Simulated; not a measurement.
# Al2Ru: substituted relatives, part 2 of 3

What happens to the structure of Al2Ru under Ru → Si? Each swap replaces an element on all its sites; cell and atoms are relaxed again.

DFT r2SCAN, scalar-relativistic, plane waves, PAW. The steps go on from the part before.

## (4) Rough relaxation on the coarse mesh (Al2Si)

File input.yaml:

```yaml
crystal:
  lattice:
    - [0.0, 3.7463595329, 4.1238097942]
    - [2.2099318654, 0.0, 4.1238097942]
    - [2.2099318654, 3.7463595329, 0.0]
  atoms:
    - { symbol: Al, position: [0.0790459565, 0.4209540435, 0.0790459565] }
    - { symbol: Al, position: [0.4209540435, 0.0790459565, 0.4209540435] }
    - { symbol: Al, position: [0.1709540435, 0.8290459565, 0.1709540435] }
    - { symbol: Al, position: [0.8290459565, 0.1709540435, 0.8290459565] }
    - { symbol: Si, position: [0.75, 0.75, 0.75] }
    - { symbol: Si, position: [0.5, 0.5, 0.5] }
basis:
  ecutwfc: 500
kpoints:
  mp_grid: { grid: [6, 6, 6] }
hamiltonian:
  xc: r2scan
scf:
  occupations: { method: gaussian, width: 0.1 }
output:
  forces: true
  stress: true
  eigenvalues: true
relax:
  adjacent_minimum: "off"
  f_tol: 0.05
  max_steps: 60
  cell: { stress_tol: 0.5 }
```

Started as:

```bash
> dft run input.yaml --threads 1 --pin off --max-ram 2560MiB --backend cpu --events-out ev --progress --plain --runs-dir out
```

What it wrote:

```text
Warning: RAYON_NUM_THREADS=1 ignored (pool sized by the plan → 1); use --threads N
Engine: dft, x86_64-unknown-linux-gnu
Pseudopotentials: kind: paw
Pseudopotential: Al, paw, valence charge 3, recommended cutoff 500 eV (meta_gga), Al.paw
Pseudopotential: Si, paw, valence charge 4, recommended cutoff 500 eV (meta_gga), Si.paw
Functional definition: r2SCAN
  parameter k0 = 0.174
  parameter k1 = 0.065
  parameter a1 = 4.9479
  exchange = r2scan_x(k0 = k0, k1 = k1, a1 = a1)
  correlation = r2scan_c
Crystal: 6 atoms, lattice volume = 68.284 Å³
Basis set: ecut = 500 eV, 1703 PW (Γ), exchange–correlation on 180×144×128 points (64 copies of the dense FFT grid, shifted against one another)
Bands: 16, of which v1, the nominal top of the filled ones, is band 10 counted from 1 (9 counted from 0)
Symmetry: 8 space group operations
Space group: Fddd (ITA 70), of the structure as read, at distance tolerance 4.1e-5 Å
k-points: 46 of 216
Non-local potential: Al, projectors of the file, l = 0: 2, l = 1: 2, l = 2: 1
Non-local potential: Si, projectors of the file, l = 0: 2, l = 1: 2, l = 2: 2
PAW form: soft (Blöchl's): semilocal exchange-correlation on the pseudo side does not see the compensation charge
PAW frozen core: Al, regenerated for the run's functional (the file was generated under x = pbe(κ = 0.804, μ = 0.2195149727645171), c = pbe(β = 0.06672455060314922))
PAW frozen core: Si, regenerated for the run's functional (the file was generated under x = pbe(κ = 0.804, μ = 0.2195149727645171), c = pbe(β = 0.06672455060314922))
PAW one-centre angular grid: Al, 302 points (default); XC on 160 Gauss nodes
PAW one-centre angular grid: Si, 302 points (default); XC on 160 Gauss nodes
Initial density: superposition of atomic densities (neutral atoms: chi_scale 0, normalization atom), corrected by the library's trained network
Initial wavefunctions: pseudopotential atomic-orbital guess
Functional: x = r2scan, c = r2scan; τ floored in thin density (d = 2e-4 eV/Å³)
SCF iter   1: F=—  HF=-3435.383693 eV  |F-HF|=—  |Δ(HF+E_count)|=         —  Δρ=4.27e-3  dr2=9.18e-3  dr2_τ=1.01e-1  ethr=1.77e-3  ⟨swp⟩=7.6  Hψ=5274  notcnv=0
preconditioner: auto → Kerker (q_TF=auto, 2.223 Å⁻¹)  [metal: Δε(μ)=0.024 eV  Ē_g=9.451 eV  σ=0.100 eV  W_gap=0.14  n_scr=12 (ndim 8)  ℏωp=20.1 eV  f_vac=0.000  D(μ)=3.26/eV (n_scr^D=26)]
SCF iter   2: F=—  HF=-3435.425970 eV  |F-HF|=—  |Δ(HF+E_count)|=   4.23e-2  Δρ=3.79e-3  dr2=7.96e-3  dr2_τ=4.33e-5  ethr=4.59e-5  ⟨swp⟩=2.0  Hψ=1780  notcnv=0  defer=60
SCF iter   3: F=—  HF=-3435.424350 eV  |F-HF|=—  |Δ(HF+E_count)|=   1.62e-3  Δρ=4.29e-4  dr2=6.34e-5  dr2_τ=1.64e-5  ethr=3.98e-5  ⟨swp⟩=1.0  Hψ=676  notcnv=0  defer=60
SCF iter   4: F=—  HF=-3435.424353 eV  |F-HF|=—  |Δ(HF+E_count)|=   2.74e-6  Δρ=1.94e-4  dr2=1.77e-5  dr2_τ=9.78e-7  ethr=3.17e-7  ⟨swp⟩=2.5  Hψ=1115  notcnv=0  defer=60
SCF iter   5: F=—  HF=-3435.424348 eV  |F-HF|=—  |Δ(HF+E_count)|=   5.16e-6  Δρ=3.90e-5  dr2=8.39e-7  dr2_τ=3.03e-8  ethr=8.86e-8  ⟨swp⟩=2.0  Hψ=1127  notcnv=0  defer=60
SCF iter   6: F=-3435.424347 eV  HF=-3435.424347 eV  |F-HF|=3.35e-9  |Δ(HF+E_count)|=   3.34e-7  Δρ=4.06e-6  dr2=8.61e-9  dr2_τ=5.67e-10  ethr=5.00e-10  ⟨swp⟩=8.0  Hψ=3864  notcnv=0
SCF 1 converged in 6 iterations: F = -3435.424347 eV  dr2 = 8.61e-9
relax step   1: F+E_penalty+E_count = -3435.42434723 eV  Δ(F+E_penalty+E_count) = +0.000e0 eV  max|allowed force component| = 3.074e-1 eV/Å  Δτ_max = 0.0000 Å  P = +52.633 GPa  Ω = 68.284 Å³  (6 SCF iters, dr2 threshold 1.00e-7 eV, accepted)
Crystal: 6 atoms, lattice volume = 78.162 Å³
Basis set: ecut = 500 eV, 1997 PW (Γ), exchange–correlation on 180×144×128 points (64 copies of the dense FFT grid, shifted against one another)
Initial density: handed on by an earlier stage of this run
Initial wavefunctions: those handed on with the density
iter 1 solved again at ethr=9.89e-5 eV; its pass at ethr=3.10e-3 eV (dr2=1.98e-2 eV) is discarded
SCF iter   1: F=—  HF=-3437.552484 eV  |F-HF|=—  |Δ(HF+E_count)|=         —  Δρ=5.22e-3  dr2=1.99e-2  dr2_τ=2.55e-2  ethr=9.89e-5  ⟨swp⟩=1.0  Hψ=5769  notcnv=0
preconditioner: auto → Kerker (q_TF=auto, 2.174 Å⁻¹)  [metal: Δε(μ)=0.007 eV  Ē_g=8.690 eV  σ=0.100 eV  W_gap=0.04  n_scr=16 (ndim 8)  ℏωp=18.8 eV  f_vac=0.000  D(μ)=2.97/eV (n_scr^D=16)]
SCF iter   2: F=—  HF=-3437.625412 eV  |F-HF|=—  |Δ(HF+E_count)|=   7.29e-2  Δρ=3.88e-3  dr2=1.08e-2  dr2_τ=1.36e-4  ethr=9.89e-5  ⟨swp⟩=2.0  Hψ=1473  notcnv=0
SCF iter   3: F=—  HF=-3437.619876 eV  |F-HF|=—  |Δ(HF+E_count)|=   5.54e-3  Δρ=5.75e-4  dr2=2.65e-4  dr2_τ=1.46e-5  ethr=5.39e-5  ⟨swp⟩=1.0  Hψ=736  notcnv=0
SCF iter   4: F=—  HF=-3437.619873 eV  |F-HF|=—  |Δ(HF+E_count)|=   3.04e-6  Δρ=1.84e-4  dr2=2.43e-5  dr2_τ=7.48e-7  ethr=1.32e-6  ⟨swp⟩=2.0  Hψ=1202  notcnv=0
SCF iter   5: F=-3437.619869 eV  HF=-3437.619869 eV  |F-HF|=1.10e-7  |Δ(HF+E_count)|=   4.19e-6  Δρ=2.76e-5  dr2=4.48e-7  dr2_τ=6.36e-9  ethr=3.00e-9  ⟨swp⟩=4.1  Hψ=3749  notcnv=0
SCF 2 converged in 5 iterations: F = -3437.619869 eV  dr2 = 4.48e-7
relax step   2: F+E_penalty+E_count = -3437.61986873 eV  Δ(F+E_penalty+E_count) = -2.196e0 eV  max|allowed force component| = 1.863e-1 eV/Å  Δτ_max = 0.0008 Å  P = +21.787 GPa  Ω = 78.162 Å³  energy of the carried Pulay correction = -5.115e-4 eV  (5 SCF iters, dr2 threshold 6.00e-7 eV, accepted)
Crystal: 6 atoms, lattice volume = 86.984 Å³
Basis set: ecut = 500 eV, 2191 PW (Γ), exchange–correlation on 180×144×128 points (64 copies of the dense FFT grid, shifted against one another)
iter 1 solved again at ethr=4.89e-5 eV; its pass at ethr=3.10e-3 eV (dr2=9.77e-3 eV) is discarded
SCF iter   1: F=—  HF=-3438.311311 eV  |F-HF|=—  |Δ(HF+E_count)|=         —  Δρ=3.39e-3  dr2=9.92e-3  dr2_τ=1.16e-2  ethr=4.89e-5  ⟨swp⟩=1.0  Hψ=5582  notcnv=0
preconditioner: auto → Kerker (q_TF=auto, 2.135 Å⁻¹)  [metal: Δε(μ)=0.012 eV  Ē_g=8.128 eV  σ=0.100 eV  W_gap=0.07  n_scr=16 (ndim 8)  ℏωp=17.8 eV  f_vac=0.000  D(μ)=2.43/eV (n_scr^D=16)]
SCF iter   2: F=—  HF=-3438.354382 eV  |F-HF|=—  |Δ(HF+E_count)|=   4.31e-2  Δρ=2.59e-3  dr2=5.54e-3  dr2_τ=4.58e-5  ethr=4.89e-5  ⟨swp⟩=2.0  Hψ=1450  notcnv=0
SCF iter   3: F=—  HF=-3438.351977 eV  |F-HF|=—  |Δ(HF+E_count)|=   2.41e-3  Δρ=3.75e-4  dr2=1.31e-4  dr2_τ=6.36e-6  ethr=2.77e-5  ⟨swp⟩=1.0  Hψ=736  notcnv=0
SCF iter   4: F=—  HF=-3438.352007 eV  |F-HF|=—  |Δ(HF+E_count)|=   2.99e-5  Δρ=1.33e-4  dr2=1.49e-5  dr2_τ=2.92e-7  ethr=6.56e-7  ⟨swp⟩=2.3  Hψ=1212  notcnv=0
SCF iter   5: F=—  HF=-3438.352009 eV  |F-HF|=—  |Δ(HF+E_count)|=   2.61e-6  Δρ=3.00e-5  dr2=6.41e-7  dr2_τ=5.68e-9  ethr=7.43e-8  ⟨swp⟩=2.0  Hψ=1202  notcnv=0
SCF iter   6: F=-3438.352010 eV  HF=-3438.352009 eV  |F-HF|=7.02e-8  |Δ(HF+E_count)|=   3.24e-7  Δρ=1.16e-5  dr2=9.78e-8  dr2_τ=5.67e-10  ethr=3.00e-9  ⟨swp⟩=4.7  Hψ=2763  notcnv=0
SCF 3 converged in 6 iterations: F = -3438.352010 eV  dr2 = 9.78e-8
relax step   3: F+E_penalty+E_count = -3438.35200952 eV  Δ(F+E_penalty+E_count) = -7.321e-1 eV  max|allowed force component| = 5.628e-2 eV/Å  Δτ_max = 0.0048 Å  P = +5.945 GPa  Ω = 86.984 Å³  energy of the carried Pulay correction = -9.137e-4 eV  (6 SCF iters, dr2 threshold 6.00e-7 eV, accepted)
Crystal: 6 atoms, lattice volume = 93.663 Å³
Basis set: ecut = 500 eV, 2363 PW (Γ), exchange–correlation on 180×144×128 points (64 copies of the dense FFT grid, shifted against one another)
iter 1 solved again at ethr=3.39e-5 eV; its pass at ethr=3.10e-3 eV (dr2=6.78e-3 eV) is discarded
SCF iter   1: F=—  HF=-3438.421223 eV  |F-HF|=—  |Δ(HF+E_count)|=         —  Δρ=2.57e-3  dr2=6.81e-3  dr2_τ=4.39e-3  ethr=3.39e-5  ⟨swp⟩=1.0  Hψ=5592  notcnv=0
preconditioner: auto → Kerker (q_TF=auto, 2.109 Å⁻¹)  [metal: Δε(μ)=0.006 eV  Ē_g=7.749 eV  σ=0.100 eV  W_gap=0.03  n_scr=16 (ndim 8)  ℏωp=17.2 eV  f_vac=0.000  D(μ)=2.41/eV (n_scr^D=16)]
SCF iter   2: F=—  HF=-3438.439702 eV  |F-HF|=—  |Δ(HF+E_count)|=   1.85e-2  Δρ=1.89e-3  dr2=3.49e-3  dr2_τ=1.57e-5  ethr=3.39e-5  ⟨swp⟩=2.0  Hψ=1202  notcnv=0
SCF iter   3: F=—  HF=-3438.438496 eV  |F-HF|=—  |Δ(HF+E_count)|=   1.21e-3  Δρ=2.22e-4  dr2=4.98e-5  dr2_τ=2.81e-6  ethr=1.75e-5  ⟨swp⟩=2.0  Hψ=1133  notcnv=0
SCF iter   4: F=—  HF=-3438.438538 eV  |F-HF|=—  |Δ(HF+E_count)|=   4.17e-5  Δρ=9.58e-5  dr2=8.13e-6  dr2_τ=1.09e-7  ethr=2.49e-7  ⟨swp⟩=2.5  Hψ=1207  notcnv=0
SCF iter   5: F=-3438.438544 eV  HF=-3438.438544 eV  |F-HF|=4.07e-7  |Δ(HF+E_count)|=   5.80e-6  Δρ=2.59e-5  dr2=5.52e-7  dr2_τ=3.22e-9  ethr=3.00e-9  ⟨swp⟩=3.6  Hψ=3267  notcnv=0
SCF 4 converged in 5 iterations: F = -3438.438544 eV  dr2 = 5.52e-7
relax step   4: F+E_penalty+E_count = -3438.43854435 eV  Δ(F+E_penalty+E_count) = -8.653e-2 eV  max|allowed force component| = 3.581e-2 eV/Å  Δτ_max = 0.0072 Å  P = -1.525 GPa  Ω = 93.663 Å³  energy of the carried Pulay correction = -1.190e-3 eV  (5 SCF iters, dr2 threshold 6.00e-7 eV, accepted)
Crystal: 6 atoms, lattice volume = 92.057 Å³
Basis set: ecut = 500 eV, 2343 PW (Γ), exchange–correlation on 180×144×128 points (64 copies of the dense FFT grid, shifted against one another)
iter 1 solved again at ethr=2.02e-6 eV; its pass at ethr=3.10e-3 eV (dr2=4.04e-4 eV) is discarded
SCF iter   1: F=—  HF=-3438.446206 eV  |F-HF|=—  |Δ(HF+E_count)|=         —  Δρ=5.64e-4  dr2=3.84e-4  dr2_τ=2.27e-4  ethr=2.02e-6  ⟨swp⟩=2.0  Hψ=5326  notcnv=0
preconditioner: auto → Kerker (q_TF=auto, 2.115 Å⁻¹)  [metal: Δε(μ)=0.022 eV  Ē_g=7.844 eV  σ=0.100 eV  W_gap=0.12  n_scr=16 (ndim 8)  ℏωp=17.3 eV  f_vac=0.000  D(μ)=2.41/eV (n_scr^D=16)]
SCF iter   2: F=—  HF=-3438.446645 eV  |F-HF|=—  |Δ(HF+E_count)|=   4.39e-4  Δρ=4.24e-4  dr2=1.95e-4  dr2_τ=8.08e-7  ethr=1.92e-6  ⟨swp⟩=2.0  Hψ=1202  notcnv=0
SCF iter   3: F=—  HF=-3438.446584 eV  |F-HF|=—  |Δ(HF+E_count)|=   6.08e-5  Δρ=3.63e-5  dr2=1.05e-6  dr2_τ=1.38e-7  ethr=9.74e-7  ⟨swp⟩=2.0  Hψ=1202  notcnv=0
SCF iter   4: F=-3438.446587 eV  HF=-3438.446587 eV  |F-HF|=1.41e-7  |Δ(HF+E_count)|=   3.27e-6  Δρ=1.73e-5  dr2=2.39e-7  dr2_τ=4.88e-9  ethr=3.00e-9  ⟨swp⟩=5.9  Hψ=3734  notcnv=0
SCF 5 converged in 4 iterations: F = -3438.446587 eV  dr2 = 2.39e-7
relax step   5: F+E_penalty+E_count = -3438.44658749 eV  Δ(F+E_penalty+E_count) = -8.043e-3 eV  max|allowed force component| = 2.383e-2 eV/Å  Δτ_max = 0.0067 Å  P = +0.024 GPa  Ω = 92.057 Å³  energy of the carried Pulay correction = -1.125e-3 eV  (4 SCF iters, dr2 threshold 6.00e-7 eV, accepted)
Basis set: ecut = 500 eV, 2343 PW (Γ), exchange–correlation on 192×160×144 points (64 copies of the dense FFT grid, shifted against one another)
Initial wavefunctions: pseudopotential atomic-orbital guess (no wavefunctions were taken with the density)
iter 1 solved again at ethr=2.30e-8 eV; its pass at ethr=3.10e-3 eV (dr2=4.60e-6 eV) is discarded
SCF iter   1: F=—  HF=-3438.450520 eV  |F-HF|=—  |Δ(HF+E_count)|=         —  Δρ=1.06e-4  dr2=8.83e-7  dr2_τ=2.37e-6  ethr=2.30e-8  ⟨swp⟩=3.0  Hψ=6933  notcnv=0
preconditioner: auto → Kerker (q_TF=auto, 2.115 Å⁻¹)  [metal: Δε(μ)=0.026 eV  Ē_g=7.844 eV  σ=0.100 eV  W_gap=0.15  n_scr=16 (ndim 8)  ℏωp=17.3 eV  f_vac=0.000  D(μ)=2.42/eV (n_scr^D=16)]
SCF iter   2: F=—  HF=-3438.450537 eV  |F-HF|=—  |Δ(HF+E_count)|=   1.70e-5  Δρ=5.63e-5  dr2=2.74e-7  dr2_τ=9.82e-8  ethr=4.42e-9  ⟨swp⟩=2.0  Hψ=1203  notcnv=0
SCF iter   3: F=—  HF=-3438.450543 eV  |F-HF|=—  |Δ(HF+E_count)|=   6.40e-6  Δρ=4.60e-6  dr2=1.02e-8  dr2_τ=3.71e-10  ethr=1.37e-9  ⟨swp⟩=2.0  Hψ=1212  notcnv=0
SCF iter   4: F=-3438.450543 eV  HF=-3438.450543 eV  |F-HF|=5.37e-10  |Δ(HF+E_count)|=   3.36e-8  Δρ=1.12e-6  dr2=1.05e-9  dr2_τ=1.11e-11  ethr=3.00e-11  ⟨swp⟩=5.1  Hψ=3074  notcnv=0
SCF 6 converged in 4 iterations: F = -3438.450543 eV  dr2 = 1.05e-9
relax step   6: F+E_penalty+E_count = -3438.45054318 eV  Δ(F+E_penalty+E_count) = -3.956e-3 eV  max|allowed force component| = 2.412e-2 eV/Å  Δτ_max = 0.0000 Å  P = +0.105 GPa  Ω = 92.057 Å³  stress off target by 2.15e-1 GPa  SCF on the basis re-selected at this cell (its energy is not comparable with the rows above)  (4 SCF iters)
basis re-selected at this cell: Δ(F+E_penalty+E_count) = -3.956e-3 eV, ΔP = +0.081 GPa vs the last step (what re-selecting the basis moved, of the pressure what is left beyond the Pulay correction that the steps carried, after the strain that the cell walked since its last selection, with what the two solves' SCF thresholds leave and, on support functions, any second-order correction that the steps lacked; it is no measure of the basis error at this ecutwfc). The dense FFT grid was sized anew with the basis: this SCF ran on 48×40×36 points, the steps before it on 45×36×32, so part of this shift can come from that change (see relax.cell in the input reference). This SCF's stress stands 2.15e-1 GPa from its target on what of the cell is left free (relax.cell.stress_tol is 5.00e-1 GPa) and its largest allowed force component is 2.41e-2 eV/Å (relax.f_tol is 5.00e-2 eV/Å): within both
SCF converged after 4 iterations
Free energy (F): -3438.450543 eV
Harris-Foulkes:  -3438.450543 eV  (|F-HF|=5.37e-10)
Internal energy: -3438.438431 eV  (E = F + TS)
E sigma→0 (E₀):  -3438.444487 eV
Entropy (-TS):   -0.012112 eV (-2.019 meV/atom)
Fermi energy:    9.174067 eV
--- Per-component energies (eV) ---
  E_band       = 76.782175
  E_kinetic    = 177.088989
  E_local      = 36.707431  (includes V_loc(G=0)·N_el)
  E_nonlocal   = 87.240714
  E_hartree    = 6.172922
  E_xc         = -252.155888
  E_vxc        = -228.489890  (∫ρ·V_xc dr)
  E_paw        = -2930.446814  (= ΣΔE_a)
  E_vpaw       = -17.663213  (= ΣTr[D̂ρ^β])
  E_aug_tail   = 0.000007  (compensation charges beyond the density's cutoff)
  E_vtau       = 9.552253  (kinetic-family band-sum trace: ∫τ·v_τ [+ j·A + Jᵃ·Aᵃ] dr)
  E_ewald      = -562.652494
  E_core_change = -0.393298  (= ΣΔE_core)
  E_smearing   = -0.012112  (= −TS)
  E_closure    = 0.000000  (closes the sum)
  Σ components = -3438.450543   (vs F -3438.450543, Δ=0.00e0)
--- Forces (eV/Å), atoms counted from 1 ---
  atom   1  Al     0.00000000     0.02412468    -0.00000000
  atom   2  Al     0.00000000    -0.02412468     0.00000000
  atom   3  Al     0.00000000    -0.02412468    -0.00000000
  atom   4  Al     0.00000000     0.02412468     0.00000000
  atom   5  Si    -0.00000000     0.00000000     0.00000000
  atom   6  Si     0.00000000     0.00000000     0.00000000
  max |Σ_I F_I| component: 2.60e-18 eV/Å
--- Stress (GPa, compression-positive) ---
        0.104550       0.000000       0.000000
        0.000000       0.215341       0.000000
        0.000000       0.000000      -0.004177
  P = ⅓ Tr σ = 0.1052 GPa (1.052 kbar)
--- Band table (eV; the first three rows and the last of 46) ---
  k-point 0: bands = ["-4.1973", "2.1740", "3.0019", "4.6869", "5.2517", "5.6394", "5.6608", "6.0874", "6.3758", "6.4371", "6.8575", "6.9285", "7.9802", "11.5430", "12.1298", "12.3911"]
  k-point 1: bands = ["-3.9078", "1.5624", "3.1417", "3.5529", "4.1982", "4.6460", "4.9788", "5.8858", "6.8182", "7.5314", "8.5039", "8.9081", "9.5493", "10.8165", "12.2230", "12.8459"]
  k-point 2: bands = ["-3.0569", "0.3288", "1.7091", "2.7114", "3.3485", "3.9174", "5.5346", "6.6242", "7.8795", "8.9882", "9.2727", "11.1035", "11.4398", "12.4343", "13.0355", "13.7001"]
  k-point 45: bands = ["-2.4243", "-2.4243", "4.4949", "4.4949", "4.5237", "4.5237", "6.5762", "6.5762", "6.6380", "6.6380", "10.7026", "10.7026", "11.6009", "11.6009", "11.9225", "11.9225"]
--- Relaxed structure (5 steps of the walk, 5 accepted, 1 SCFs on fresh bases) ---
  F+E_penalty+E_count = -3438.45054318 eV   max|allowed force component| = 2.412e-2 eV/Å   (the final SCF, on the basis selected at the relaxed cell)
  cell:  # Å, volume = 92.0568 Å³
    - [0.0, 4.101899801466846, 4.625442664025652]
    - [2.4259825012531846, 0.0, 4.625442664025652]
    - [2.4259825012531846, 4.101899801466846, 0.0]
  atoms:
    - { symbol: Al, position: [0.07964517622628053, 0.42035482377371947, 0.07964517622628053] }
    - { symbol: Al, position: [0.42035482377371947, 0.07964517622628053, 0.42035482377371947] }
    - { symbol: Al, position: [0.17035482377371947, 0.8296451762262805, 0.17035482377371947] }
    - { symbol: Al, position: [0.8296451762262806, 0.17035482377371935, 0.8296451762262806] }
    - { symbol: Si, position: [0.7500000000000001, 0.7500000000000001, 0.7500000000000001] }
    - { symbol: Si, position: [0.5, 0.5, 0.5] }
```

Run time: 32 s. Hardware: 1 thread of Intel Xeon 6975P-C (Granite Rapids), shared host; peak memory 0.76 GiB.

Step by step:

| step | E - E(step 1) (eV/cell) | largest force component (eV/Å) | pressure (GPa) | volume (Å³) |
| --- | --- | --- | --- | --- |
| 1 | 0.0000 | 0.3074 | 52.63 | 68.28 |
| 2 | -2.1955 | 0.1863 | 21.79 | 78.16 |
| 3 | -2.9277 | 0.0563 | 5.94 | 86.98 |
| 4 | -3.0142 | 0.0358 | -1.53 | 93.66 |
| 5 | -3.0222 | 0.0238 | 0.02 | 92.06 |
| 6 | -3.0262 | 0.0241 | 0.11 | 92.06 |

Step 1 is the start. Step 6 repeats the geometry before it on a plane-wave basis chosen anew for that cell, so its energy need not be comparable with the rows above.

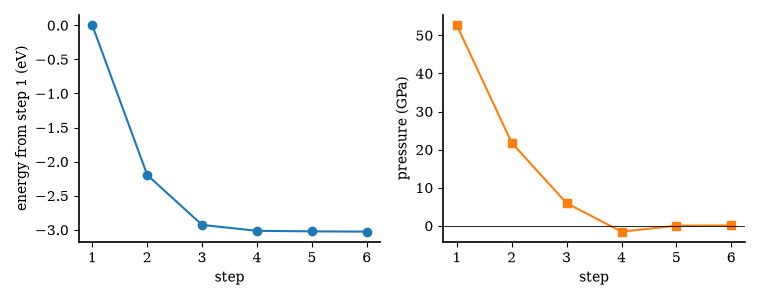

Energy and pressure along the relaxation.

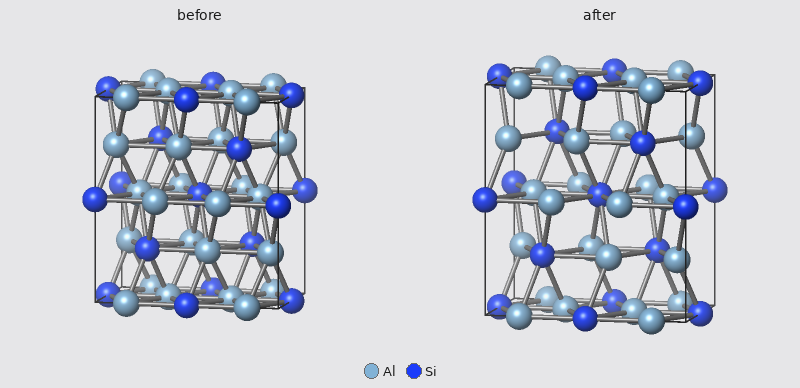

The structure before (left) and after (right) the relaxation, drawn at the same scale.

Lengths and angles in the start's conventional setting:

|  | before | after | change |
| --- | --- | --- | --- |
| a (Å) | 4.420 | 4.852 | +9.8 % |
| b (Å) | 7.493 | 8.204 | +9.5 % |
| c (Å) | 8.248 | 9.251 | +12.2 % |
| volume (Å³/atom) | 11.38 | 15.34 | +34.8 % |
| shortest distance (Å) | 2.413 | 2.692 | +11.6 % |
| space group (0.01 Å) | Fddd | Fddd | same |

Forces and stress were held to the start's 8 operations: a distortion of lower symmetry was not tested.

(Part 2 of 3 ends here.)
